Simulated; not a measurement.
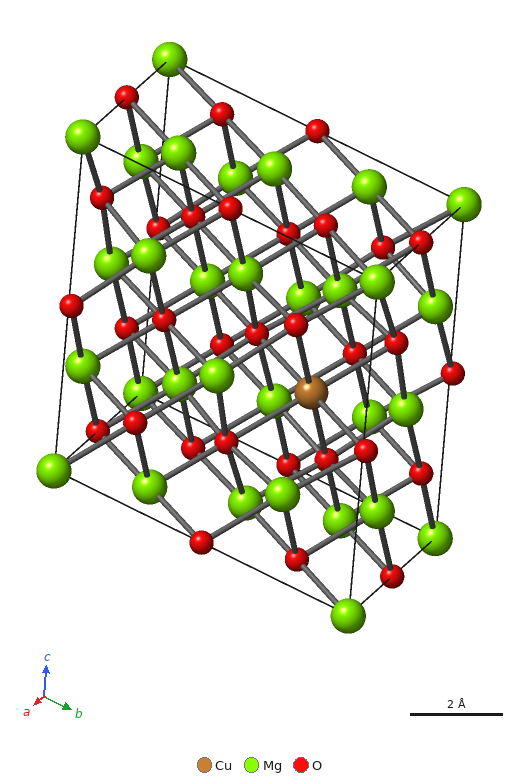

*The starting structure (ball-and-stick view of the cell of the calculation, seen slightly off an axis). An atom can appear more than once, as a periodic image.*

Mg15CuO16 (charge −1): geometry relaxation (part 1 of 3)

- system: Mg15CuO16 (defect cell, 32 atoms in the cell, total charge −1)
- method: DFT PBE, scalar-relativistic, plane waves, PAW, spin-polarised

The structure derives from a Materials Project entry. It belongs to a series of runs on one base structure; here: Cu on a Mg site (a), charge -1, atoms relaxed at the host's cell, started again with a moment of 2 μB.

Input file
```yaml
crystal:
  lattice:
    - [-4.2535896556, 4.2535896556, -4.2535896556]
    - [-4.2535896556, -4.2535896556, 4.2535896556]
    - [4.2535896556, 4.2535896556, 4.2535896556]
  atoms:
    - { symbol: Cu, position: [0.75, 0.75, 0.5], spin: 2.0 }
    - { symbol: Mg, position: [0.5019506695, -0.0019506695, 0.5] }
    - { symbol: Mg, position: [0.5019506695, 0.75, 0.7480493305] }
    - { symbol: Mg, position: [0.25, 0.25, 0.5] }
    - { symbol: Mg, position: [0.2460986609, -0.0019506695, 0.7480493305] }
    - { symbol: Mg, position: [0.25, 0.75, 0.0] }
    - { symbol: Mg, position: [-0.0019506695, 0.5019506695, 0.5] }
    - { symbol: Mg, position: [-0.0019506695, 0.2460986609, 0.7480493305] }
    - { symbol: Mg, position: [-0.0019506695, -0.0019506695, -0.0039013391] }
    - { symbol: Mg, position: [-0.0019506695, 0.75, 0.2519506695] }
    - { symbol: Mg, position: [0.75, 0.5019506695, 0.7480493305] }
    - { symbol: Mg, position: [0.75, 0.25, 0.0] }
    - { symbol: Mg, position: [0.75, -0.0019506695, 0.2519506695] }
    - { symbol: Mg, position: [0.5019506695, 0.5019506695, 0.0039013391] }
    - { symbol: Mg, position: [0.5019506695, 0.2539013391, 0.2519506695] }
    - { symbol: Mg, position: [0.2539013391, 0.5019506695, 0.2519506695] }
    - { symbol: O, position: [0.0129322522, 0.0129322522, 0.5] }
    - { symbol: O, position: [0.75, 0.25, 0.5] }
    - { symbol: O, position: [0.75, 0.0129322522, 0.7629322522] }
    - { symbol: O, position: [0.4870677478, 0.4870677478, 0.5] }
    - { symbol: O, position: [0.5, 0.25, 0.75] }
    - { symbol: O, position: [0.5, 0.0, 0.0] }
    - { symbol: O, position: [0.25, 0.75, 0.5] }
    - { symbol: O, position: [0.25, 0.5, 0.75] }
    - { symbol: O, position: [0.25, 0.25, 0.0] }
    - { symbol: O, position: [0.25, 0.0, 0.25] }
    - { symbol: O, position: [0.0129322522, 0.75, 0.7629322522] }
    - { symbol: O, position: [0.0, 0.5, 0.0] }
    - { symbol: O, position: [0.0, 0.25, 0.25] }
    - { symbol: O, position: [0.75, 0.75, 0.0] }
    - { symbol: O, position: [0.75, 0.4870677478, 0.2370677478] }
    - { symbol: O, position: [0.4870677478, 0.75, 0.2370677478] }
  host:
    lattice:
      - [0.0, 2.1267948278, 2.1267948278]
      - [2.1267948278, 0.0, 2.1267948278]
      - [2.1267948278, 2.1267948278, 0.0]
    atoms:
      - { symbol: Mg, position: [0.0, 0.0, 0.0] }
      - { symbol: O, position: [0.5, 0.5, 0.5] }
total_charge: -1
basis:
  ecutwfc: 420
  xc_grid: 2
kpoints:
  mp_grid: { grid: [2, 2, 2], shift: [0.5, 0.5, 0.5] }
hamiltonian:
  xc: pbe
scf:
  occupations: { method: gaussian, width: 0.01 }
output:
  forces: true
  stress: false
  eigenvalues: true
  populations: true
  charged_corrections:
    defect_position: [0.75, 0.75, 0.5]
    epsilon: [[11.1915, 0.0, 0.0], [0.0, 11.1915, 0.0], [0.0, 0.0, 11.1915]]
  write_density: true
  write_potential: true
  elf: true
  volumetric_format: npy
magnetization:
  spin_polarized: true
relax:
  adjacent_minimum: "off"
  f_tol: 0.025
  max_steps: 45
```

Run on 4 threads of Intel Xeon (Sapphire Rapids), 32 GiB of memory available, shared host.

Launch command:
```bash
dft run input.yaml --threads 4 --pin off --max-ram 10240MiB --backend cpu --events-out ev --progress --plain --runs-dir out
```

What the program printed
```
Engine: dft, x86_64-unknown-linux-gnu
Pseudopotentials: kind: paw
Pseudopotential: Cu, paw, valence charge 19, recommended cutoff 420 eV (normal), Cu.paw
Pseudopotential: Mg, paw, valence charge 10, recommended cutoff 420 eV (normal), Mg.paw
Pseudopotential: O, paw, valence charge 6, recommended cutoff 420 eV (normal), O.paw
Functional definition: PBE
  parameter kappa = 0.804
  parameter beta = 0.06672455060314922
  exchange = pbe_x(kappa = kappa, mu = beta*pi^2/3)
  correlation = pbe_c(beta = beta)
Crystal: 32 atoms, lattice volume = 307.841 Å³
Basis set: ecut = 420 eV, 6051 PW (Γ), exchange–correlation on 100×100×100 points (8 copies of the dense FFT grid, shifted against one another)
Bands: 166, of which v1, the nominal top of the filled ones, is band 133 counted from 1 (132 counted from 0)
Symmetry: 48 space group operations
Space group: Im-3m (ITA 229), of the structure as read, at distance tolerance 6.8e-5 Å
Magnetic group: BNS 229.140 (UNI 1642), of the structure as read, at distance tolerance 6.8e-5 Å
k-points: 2 of 8
Non-local potential: Cu, projectors of the file, l = 0: 3, l = 1: 2, l = 2: 3, l = 3: 1
Non-local potential: Mg, projectors of the file, l = 0: 3, l = 1: 2, l = 2: 1
Non-local potential: O, projectors of the file, l = 0: 2, l = 1: 2, l = 2: 1
PAW form: soft (Blöchl's): semilocal exchange-correlation on the pseudo side does not see the compensation charge
PAW one-centre angular grid: Cu, 590 points (default); XC on 64 Gauss nodes
PAW one-centre angular grid: Mg, 110 points (default); XC on 64 Gauss nodes
PAW one-centre angular grid: O, 110 points (default); XC on 64 Gauss nodes
Initial density: superposition of atomic densities (chi_scale 0.1, normalization cell, long waves kept (reshape's long-wave potential 0.09 eV rms))
Starting moments: Σ|m| = 2 μB on 1 of 32 sites
Initial wavefunctions: pseudopotential atomic-orbital guess
Functional: x = pbe(κ = 0.804, μ = 0.2195149727645171), c = pbe(β = 0.06672455060314922)
iter 1 solved again at ethr=2.86e-3 eV; its pass at ethr=3.10e-3 eV (dr2=7.61e0 eV) is discarded
SCF iter   1: F=—  HF=-44591.654103 eV  |F-HF|=—  |Δ(HF+E_count)|=         —  Δρ=7.41e-2 (↑4.97e-2 ↓7.41e-2)  dr2=7.60e0  dr2_m=7.91e0  M=0.000 μB ∫|m|=0.210 μB  β_m=0.30  ethr=2.86e-3  ⟨swp⟩=1.5  Hψ=3233  notcnv=0
preconditioner: auto → Resta (q_TF=auto, 2.663 Å⁻¹)  ε∞=3.7  [insulator: Δε(μ)=3.063 eV  Ē_g=15.057 eV  σ=0.010 eV  W_gap=1.00  n_scr=86 (ndim 8)  ℏωp=24.9 eV  f_vac=0.000  D(μ)=0.00/eV (n_scr^D=0)  ε∞_Penn≈3.7]
spin=Collinear: Resta preconditioning applied to the charge; magnetization (m = ρ↑ − ρ↓) channel mixes plain (no charge-response kernel on spin).
SCF iter   2: F=—  HF=-44591.472188 eV  |F-HF|=—  |Δ(HF+E_count)|=   1.82e-1  Δρ=4.50e-2 (↑4.15e-2 ↓4.50e-2)  dr2=3.22e0  dr2_m=3.94e0  M=0.000 μB ∫|m|=0.198 μB  β_m=0.30  ethr=2.86e-3  ⟨swp⟩=2.5  Hψ=1044  notcnv=0
SCF iter   3: F=—  HF=-44591.927672 eV  |F-HF|=—  |Δ(HF+E_count)|=   4.55e-1  Δρ=2.89e-2 (↑2.80e-2 ↓2.89e-2)  dr2=6.31e-1  dr2_m=2.06e0  M=0.000 μB ∫|m|=0.151 μB  β_m=0.30  ethr=1.21e-3  ⟨swp⟩=2.0  Hψ=1134  notcnv=0  defer=106
SCF iter   4: F=—  HF=-44592.330807 eV  |F-HF|=—  |Δ(HF+E_count)|=   4.03e-1  Δρ=2.11e-2 (↑2.11e-2 ↓1.85e-2)  dr2=6.92e-2  dr2_m=1.08e0  M=0.000 μB ∫|m|=0.118 μB  β_m=0.30  ethr=2.37e-4  ⟨swp⟩=2.0  Hψ=1040  notcnv=0  defer=106
SCF iter   5: F=—  HF=-44592.385362 eV  |F-HF|=—  |Δ(HF+E_count)|=   5.46e-2  Δρ=1.46e-2 (↑1.46e-2 ↓1.40e-2)  dr2=6.10e-3  dr2_m=5.72e-1  M=0.000 μB ∫|m|=0.089 μB  β_m=0.30  ethr=2.60e-5  ⟨swp⟩=2.0  Hψ=1318  notcnv=0  defer=106
SCF iter   6: F=—  HF=-44592.419807 eV  |F-HF|=—  |Δ(HF+E_count)|=   3.44e-2  Δρ=1.07e-2 (↑1.07e-2 ↓1.01e-2)  dr2=1.80e-3  dr2_m=3.04e-1  M=0.000 μB ∫|m|=0.067 μB  β_m=0.30  ethr=2.29e-6  ⟨swp⟩=2.0  Hψ=956  notcnv=0  defer=106
SCF iter   7: F=—  HF=-44592.437552 eV  |F-HF|=—  |Δ(HF+E_count)|=   1.77e-2  Δρ=7.68e-3 (↑7.51e-3 ↓7.68e-3)  dr2=2.32e-4  dr2_m=1.63e-1  M=0.000 μB ∫|m|=0.051 μB  β_m=0.30  ethr=6.78e-7  ⟨swp⟩=2.0  Hψ=1084  notcnv=0  defer=106
Mixer restart at iter 7: flushing history
spin-set hold released at iteration 7 (site moments contracting): the magnetisation degrees of freedom join the quasi-Newton model from the next iteration; the mixer history was flushed
SCF iter   8: F=—  HF=-44592.446297 eV  |F-HF|=—  |Δ(HF+E_count)|=   8.75e-3  Δρ=5.61e-3 (↑5.50e-3 ↓5.61e-3)  dr2=1.35e-4  dr2_m=8.70e-2  M=0.000 μB ∫|m|=0.038 μB  β_m=0.65  ethr=8.71e-8  ⟨swp⟩=2.5  Hψ=1092  notcnv=0  defer=106
SCF iter   9: F=—  HF=-44592.456689 eV  |F-HF|=—  |Δ(HF+E_count)|=   1.04e-2  Δρ=1.97e-4 (↑1.26e-4 ↓1.97e-4)  dr2=1.71e-4  dr2_m=1.48e-5  M=0.000 μB ∫|m|=0.004 μB  β_m=0.70  ethr=5.06e-8  ⟨swp⟩=3.2  Hψ=1137  notcnv=0  defer=106
SCF iter  10: F=—  HF=-44592.456726 eV  |F-HF|=—  |Δ(HF+E_count)|=   3.74e-5  Δρ=2.38e-4 (↑2.38e-4 ↓2.03e-4)  dr2=3.25e-4  dr2_m=2.66e-6  M=0.000 μB ∫|m|=0.002 μB  β_m=0.70  ethr=5.06e-8  ⟨swp⟩=2.5  Hψ=1300  notcnv=0  defer=106
SCF iter  11: F=—  HF=-44592.456622 eV  |F-HF|=—  |Δ(HF+E_count)|=   1.04e-4  Δρ=4.51e-5 (↑2.62e-5 ↓4.51e-5)  dr2=7.21e-6  dr2_m=1.34e-6  M=0.000 μB ∫|m|=0.002 μB  β_m=0.81  ethr=5.06e-8  ⟨swp⟩=2.5  Hψ=1092  notcnv=0  defer=106
SCF iter  12: F=—  HF=-44592.456624 eV  |F-HF|=—  |Δ(HF+E_count)|=   1.93e-6  Δρ=1.06e-5 (↑1.06e-5 ↓5.31e-6)  dr2=3.90e-7  dr2_m=5.68e-8  M=0.000 μB ∫|m|=0.000 μB  β_m=0.88  ethr=2.71e-9  ⟨swp⟩=14.5  Hψ=5966  notcnv=0
SCF iter  13: F=-44592.456624 eV  HF=-44592.456624 eV  |F-HF|=2.34e-7  |Δ(HF+E_count)|=   9.93e-8  Δρ=5.67e-6 (↑4.94e-6 ↓5.67e-6)  dr2=2.54e-7  dr2_m=4.08e-9  M=0.000 μB ∫|m|=0.000 μB  ethr=1.46e-10  ⟨swp⟩=7.8  Hψ=3567  notcnv=0
WARN: the starting moments were not kept: the SCF closed with an absolute magnetisation of 9.1e-5 μB, where they sum to 2 μB in size (1 site). That is at most 0.1 of that sum. Measured as dr2_m measures the in/out step, that magnetisation stands 1.1e-9 eV from none, at or under the dr2_threshold of 1.6e-5 eV: it is no larger than a step whose dr2_m would equal this threshold. The system may hold no moment; this SCF shows only that its start led to no more than that. To try another start: raise the starting moments (crystal.atoms[].spin, magnetization.per_species, magnetization.initial_magnetization, or on a non-collinear deck that types none of these the spinor_matrix: blocks that start its atoms; where the total moment is fixed, keep their sum and leave initial_magnetization as it is; typed ones take the place of any that the run laid by itself, positive ones on a crystal's lanthanoids without a Hubbard term where scf.initial_density.shell_occupations: [] is typed) or, if the notice of its spin-set hold's release reads "site moments contracting" or "site moments show no strong build", lengthen the hold (scf.mixing.spin_hold: { on: { confirm: 4 } }). Each may lead to a state that holds a moment. A second SCF, from the converged charge density, with the starting moments and any scf.initial_density.shell_occupations laid on it anew, would have followed, and was not run: the deck does not ask for one (magnetization.retry_lost_moments is false, the default). To let it run, set magnetization.retry_lost_moments: true and run the deck again, where that key's refused combinations let it; where memory then withholds it, that run's warning says so.
SCF 1 converged in 13 iterations: F = -44592.456624 eV  dr2 = 2.54e-7
  greatest PAW one-centre occupation: 1.000 electrons in one spin orbital (limit 2), on the Cu atom at site 0 (counted from 0), in its partial waves of l = 0
relax step   1: F+E_penalty+E_count = -44592.45662421 eV  Δ(F+E_penalty+E_count) = +0.000e0 eV  max|allowed force component| = 2.094e-2 eV/Å  Δτ_max = 0.0000 Å  (13 SCF iters, dr2 threshold 1.56e-5 eV, accepted)
Initial density: handed on by an earlier stage of this run
Starting moments: Σ|m| = 2 μB on 1 of 32 sites; this step starts from the density that it was given
Initial wavefunctions: those handed on with the density
iter 1 solved again at ethr=9.53e-11 eV; its pass at ethr=3.10e-3 eV (dr2=2.53e-7 eV) is discarded
SCF iter   1: F=—  HF=-44592.456624 eV  |F-HF|=—  |Δ(HF+E_count)|=         —  Δρ=5.67e-6 (↑4.94e-6 ↓5.67e-6)  dr2=2.54e-7  dr2_m=4.08e-9  M=0.000 μB ∫|m|=0.000 μB  β_m=0.30  ethr=9.53e-11  ⟨swp⟩=1.0  Hψ=1565  notcnv=0
preconditioner: auto → Resta (q_TF=auto, 2.663 Å⁻¹)  ε∞=3.7  [insulator: Δε(μ)=2.353 eV  Ē_g=15.115 eV  σ=0.010 eV  W_gap=1.00  n_scr=86 (ndim 8)  ℏωp=24.9 eV  f_vac=0.000  D(μ)=0.00/eV (n_scr^D=0)  ε∞_Penn≈3.7]
spin=Collinear: Resta preconditioning applied to the charge; magnetization (m = ρ↑ − ρ↓) channel mixes plain (no charge-response kernel on spin).
iter 2 did not close the SCF: its close was put off for a magnetic moment that had not settled (scf_convergence_deferred on its scf_iter line)
SCF iter   2: F=-44592.456624 eV  HF=-44592.456624 eV  |F-HF|=1.82e-8  |Δ(HF+E_count)|=   5.66e-8  Δρ=2.25e-6 (↑1.31e-6 ↓2.25e-6)  dr2=2.44e-8  dr2_m=2.67e-9  M=0.000 μB ∫|m|=0.000 μB  β_m=0.36  ethr=3.76e-11  ⟨swp⟩=6.0  Hψ=3346  notcnv=0
iter 3 did not close the SCF: its close was put off for a magnetic moment that had not settled (scf_convergence_deferred on its scf_iter line)
SCF iter   3: F=-44592.456624 eV  HF=-44592.456624 eV  |F-HF|=5.53e-10  |Δ(HF+E_count)|=   2.92e-9  Δρ=7.91e-7 (↑7.91e-7 ↓6.73e-7)  dr2=1.43e-9  dr2_m=1.31e-9  M=0.000 μB ∫|m|=0.000 μB  β_m=0.42  ethr=9.18e-12  ⟨swp⟩=5.0  Hψ=3108  notcnv=0
iter 4 did not close the SCF: its close was put off for a magnetic moment that had not settled (scf_convergence_deferred on its scf_iter line)
SCF iter   4: F=-44592.456624 eV  HF=-44592.456624 eV  |F-HF|=2.18e-11  |Δ(HF+E_count)|=  9.75e-10  Δρ=6.90e-7 (↑4.16e-7 ↓6.90e-7)  dr2=1.19e-9  dr2_m=6.25e-10  M=0.000 μB ∫|m|=0.000 μB  β_m=0.62  ethr=1.00e-12  ⟨swp⟩=4.0  Hψ=2869  notcnv=0
SCF iter   5: F=-44592.456624 eV  HF=-44592.456624 eV  |F-HF|=3.64e-11  |Δ(HF+E_count)|=  6.26e-10  Δρ=6.27e-8 (↑6.27e-8 ↓4.33e-8)  dr2=1.15e-11  dr2_m=2.26e-12  M=0.000 μB ∫|m|=0.000 μB  ethr=1.00e-12  ⟨swp⟩=4.2  Hψ=3019  notcnv=0
the starting moments were not kept: the SCF closed with an absolute magnetisation of 1.7e-6 μB, where they sum to 2 μB in size (1 site). That is at most 0.1 of that sum. Measured as dr2_m measures the in/out step, that magnetisation stands 3.8e-13 eV from none, at or under the dr2_threshold of 1.0e-7 eV: it is no larger than a step whose dr2_m would equal this threshold.
SCF 2 converged in 5 iterations: F = -44592.456624 eV  dr2 = 1.15e-11
relax step   2: F+E_penalty+E_count = -44592.45662439 eV  Δ(F+E_penalty+E_count) = -1.761e-7 eV  max|allowed force component| = 2.094e-2 eV/Å  Δτ_max = 0.0000 Å  (5 SCF iters, accepted)
```

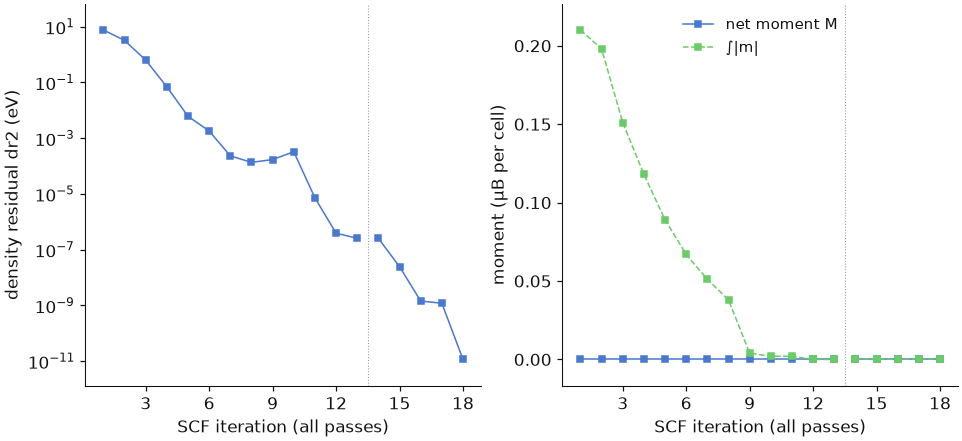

*Convergence of the self-consistent field: density residual dr2 and magnetic moment against the SCF iteration. The dotted lines part the SCF passes of the relaxation: geometry steps, rejected trials and re-solves on a re-selected basis.*

The passes take 13 and 5 iterations. The net moment stays at 0.0 μB per cell, and ∫|m| falls to zero.

```
SCF converged after 5 iterations
Magnetization: 0.0000 μB (133.0000 up, 133.0000 down)
Absolute magnetization: 0.0000 μB (∫|ρ↑−ρ↓|, with the PAW one-centre terms)
Spin contamination: 0.0000 ħ² per cell (⟨S²⟩ above its minimum at these occupations)
```
